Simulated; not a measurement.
# Cd3Pd: bonding charge in real space, part 2 of 2

Aim: see in Cd3Pd how the density differs from that of free atoms, which states sit where, how the functional moves the density, where an added electron goes, how the density follows a moved atom and where a hole goes. The geometry is as listed and is not relaxed.

DFT PBEsol, scalar-relativistic, plane waves, PAW. Earlier steps stand in the parts before.

**7. Moving Cd2 by 0.15 Å**

The shift is (0.007, -0.149, -0.016) Å; all periodic copies of the atom move with it.

Contents of input.yaml:

```yaml
crystal:
  lattice:
    - [-2.07102298, 2.07102298, 4.35339222]
    - [2.07102298, -2.07102298, 4.35339222]
    - [2.07102298, 2.07102298, -4.35339222]
  atoms:
    - { symbol: Cd, position: [0.75, 0.25, 0.5] }
    - { symbol: Cd, position: [0.2121957947, 0.7499461477, 0.4658265951] }
    - { symbol: Cd, position: [0.5, 0.5, 0.0] }
    - { symbol: Pd, position: [0.0, 0.0, 0.0] }
basis:
  ecutwfc: 420
  fft_grid_basis: typed
kpoints:
  mp_grid: { grid: [12, 12, 12] }
hamiltonian:
  xc: pbesol
scf:
  occupations: { method: gaussian, width: 0.05 }
output:
  forces: true
  stress: true
  eigenvalues: true
  bader: true
  write_density: true
  volumetric_format: npy
```

Launch:

```bash
dft run input.yaml --threads 1 --pin off --max-ram 2560MiB --backend cpu --events-out ev --progress --plain --runs-dir out
```

The log of the run, cut to the lines that bear on the results:

```text
Warning: RAYON_NUM_THREADS=1 ignored (pool sized by the plan → 1); use --threads N
[...]
Pseudopotentials: kind: paw
Pseudopotential: Cd, paw, valence charge 20, recommended cutoff 420 eV (normal), Cd.paw
Pseudopotential: Pd, paw, valence charge 18, recommended cutoff 420 eV (normal), Pd.paw
Functional definition: PBEsol
[...]
Crystal: 4 atoms, lattice volume = 74.689 Å³
Basis set: ecut = 420 eV, 1435 PW (Γ), exchange–correlation on 72×72×72 points (8 copies of the dense FFT grid, shifted against one another)
Bands: 47, of which v1, the nominal top of the filled ones, is band 39 counted from 1 (38 counted from 0)
Symmetry: 1 space group operations
Space group: P1 (ITA 1), of the structure as read, at distance tolerance 4.2e-5 Å
k-points: 868 of 1728 (time reversal used)
[...]
SCF converged after 7 iterations
Free energy (F): -31459.743992 eV
[...]
E sigma→0 (E₀):  -31459.742955 eV
Entropy (-TS):   -0.002074 eV (-0.518 meV/atom)
Fermi energy:    16.519795 eV
[...]
--- Forces (eV/Å), atoms counted from 1 ---
  atom   1  Cd     0.02525126    -0.45707286     0.01248681
  atom   2  Cd    -0.03529740     0.68051756     0.06161840
  atom   3  Cd     0.00584775    -0.14857747    -0.09203195
  atom   4  Pd     0.00419865    -0.07487310     0.01792864
[...]
--- Stress (GPa, compression-positive) ---
       -2.873388      -0.038041       0.017516
       -0.038041      -2.921305       0.465394
        0.017516       0.465395      -2.947866
  P = ⅓ Tr σ = -2.9142 GPa (-29.142 kbar)
--- Band table (eV; the first three rows and the last of 868) ---
[...]
--- Bader charges: 4 sites ---
  site symbol  charge [e]  shift [e]
     0     Cd      0.1543     0.0000
     1     Cd      0.1532     0.0000
     2     Cd      0.2057     0.0000
     3     Pd     -0.5132     0.0000
  estimated error of the sums over rays = 5.9e-4 e
```

Wall time 4.1 min (1 thread of Intel Xeon Platinum 8259CL at 2.50GHz (Skylake/Cascade Lake), shared host); peak memory 2 GiB.

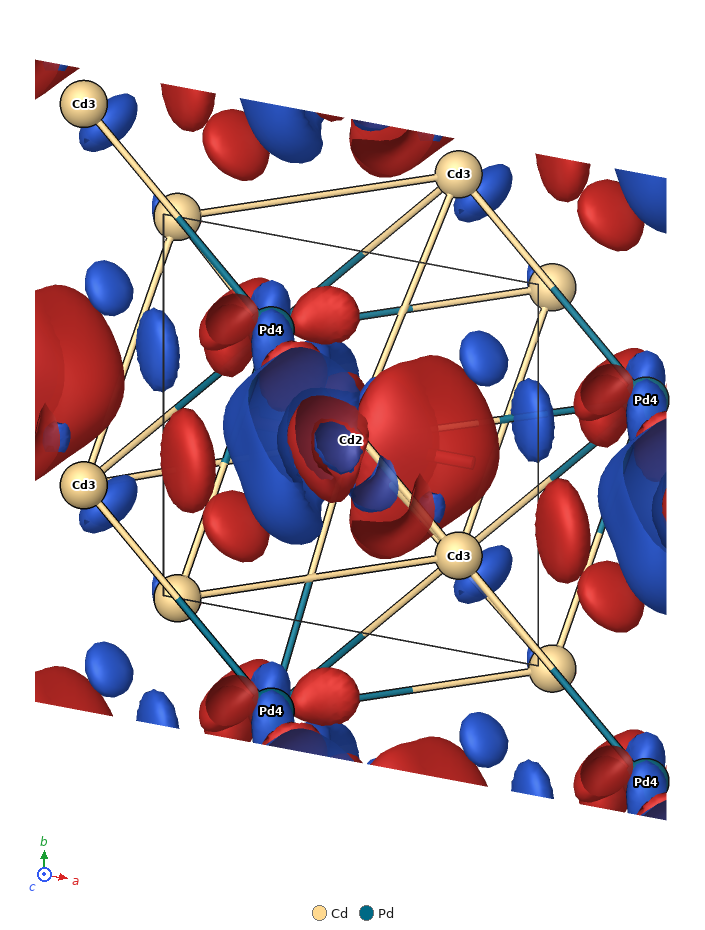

Cd2 was moved by 0.15 Å roughly along [−1 0 −1] (arrow, not to scale). Change of the density less the rigid motion of the neutral atom's own density: red surfaces at +0.004 and blue ones at −0.004 e/Å³, in the cell of the calculation (origin moved) seen along the c axis.

> How do the electrons respond beyond following the atom?

About 0.06 e is rearranged in the cell. The largest gain outside the cores, 0.01 e/Å³, lies 1.1 Å from a Cd nucleus, and the largest loss, 0.01 e/Å³, at the edge of the Cd core regions.

> What restoring force does the move bring?

The force on it changes by 0.68 eV/Å along the move, against it: a stiffness of about 4.6 eV/Å² for this sublattice shift.

**8. Removing 0.2 electron a cell**

A uniform background keeps the cell neutral, and the atoms stay fixed.

Contents of input.yaml:

```yaml
crystal:
  lattice:
    - [-2.07102298, 2.07102298, 4.35339222]
    - [2.07102298, -2.07102298, 4.35339222]
    - [2.07102298, 2.07102298, -4.35339222]
  atoms:
    - { symbol: Cd, position: [0.75, 0.25, 0.5] }
    - { symbol: Cd, position: [0.25, 0.75, 0.5] }
    - { symbol: Cd, position: [0.5, 0.5, 0.0] }
    - { symbol: Pd, position: [0.0, 0.0, 0.0] }
total_charge: 0.2
basis:
  ecutwfc: 420
  fft_grid_basis: typed
kpoints:
  mp_grid: { grid: [12, 12, 12] }
hamiltonian:
  xc: pbesol
scf:
  occupations: { method: gaussian, width: 0.05 }
output:
  forces: true
  stress: true
  eigenvalues: true
  bader: true
  write_density: true
  volumetric_format: npy
```

Launch:

```bash
dft run input.yaml --threads 1 --pin off --max-ram 2560MiB --backend cpu --events-out ev --progress --plain --runs-dir out
```

The log of the run, cut to the lines that bear on the results:

```text
Warning: RAYON_NUM_THREADS=1 ignored (pool sized by the plan → 1); use --threads N
[...]
Pseudopotentials: kind: paw
Pseudopotential: Cd, paw, valence charge 20, recommended cutoff 420 eV (normal), Cd.paw
Pseudopotential: Pd, paw, valence charge 18, recommended cutoff 420 eV (normal), Pd.paw
Functional definition: PBEsol
[...]
Crystal: 4 atoms, lattice volume = 74.689 Å³
Basis set: ecut = 420 eV, 1435 PW (Γ), exchange–correlation on 72×72×72 points (8 copies of the dense FFT grid, shifted against one another)
Bands: 47, of which v1, the nominal top of the filled ones, is band 39 counted from 1 (38 counted from 0)
Symmetry: 16 space group operations
Space group: I4/mmm (ITA 139), of the structure as read, at distance tolerance 4.2e-5 Å
k-points: 163 of 1728
[...]
SCF converged after 7 iterations
Free energy (F): -31463.084356 eV
[...]
E sigma→0 (E₀):  -31463.083332 eV
Entropy (-TS):   -0.002050 eV (-0.512 meV/atom)
Fermi energy:    16.373262 eV
[...]
--- Forces (eV/Å), atoms counted from 1 ---
  atom   1  Cd     0.00000000     0.00000000     0.00000000
  atom   2  Cd     0.00000000    -0.00000000     0.00000000
  atom   3  Cd     0.00000000    -0.00000000     0.00000000
  atom   4  Pd    -0.00000000     0.00000000     0.00000000
[...]
--- Stress (GPa, compression-positive) ---
       -3.367823       0.000000       0.000000
        0.000000      -3.367823      -0.000000
        0.000000      -0.000000      -3.693412
  P = ⅓ Tr σ = -3.4764 GPa (-34.764 kbar)
--- Band table (eV; the first three rows and the last of 163) ---
[...]
--- Bader charges: 4 sites ---
  site symbol  charge [e]  shift [e]
     0     Cd      0.2044     0.0000
     1     Cd      0.2044     0.0000
     2     Cd      0.2526     0.0000
     3     Pd     -0.4614     0.0000
  estimated error of the sums over rays = 8.1e-4 e
```

Wall time 47 s (1 thread of Intel Xeon Platinum 8259CL at 2.50GHz (Skylake/Cascade Lake), shared host); peak memory 0.68 GiB.

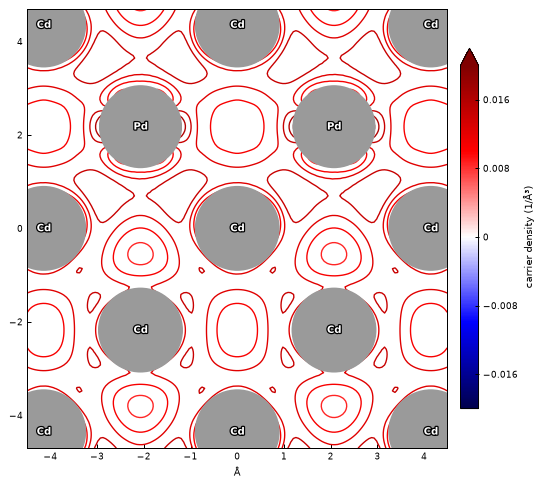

Where the hole sits when 0.2 electron is taken from the 4-atom cell (uniform compensating background, atoms fixed); the change of density for each carrier, counted positive where the carrier is: a map on the (010) plane of the conventional cell, with grey discs over the atomic cores.

> Describe the change of density.

In space (atomic cells sized by Bader volumes, not orbital character) the change of density that the hole brings, screening included, divides as Cd about 75 % and Pd about 25 %; this need not match the band edge's orbital character. Outside the cores it is densest 1.5 Å from a Cd nucleus. There is almost no counter-flow of charge.

**9. Results**

This closing draws on all 2 parts.

| quantity | value |
| --- | --- |
| gap on the mesh | none (metal) |
| pressure | -3.4 GPa |
| Bader charges | Cd +0.15 to +0.21, Pd -0.51 e |
| the states at the Fermi level | Cd 5s (65 %) and Pd 4d (30 %) |
| with LDA | gap none (metal), -7.2 GPa, 48 s against 51 s |
| stiffness against the shift of Cd2 | 4.6 eV/Å² |

Cd–Cd (2.93 Å): Δρ is +0.01 e/Å³ at the midpoint. Cd–Pd (2.93 Å): Δρ is +0.03 e/Å³ at the midpoint. LDA has more density at the edge of the Cd core regions (up to 0.005 e/Å³) and less 2.1 Å from a Cd nucleus (by 0.003 e/Å³). In space (atomic cells sized by Bader volumes, not orbital character) the change of density that the added electron brings, screening included, divides as Cd about 75 % and Pd about 25 %; this need not match the band edge's orbital character. In space (atomic cells sized by Bader volumes, not orbital character) the change of density that the hole brings, screening included, divides as Cd about 75 % and Pd about 25 %; this need not match the band edge's orbital character.
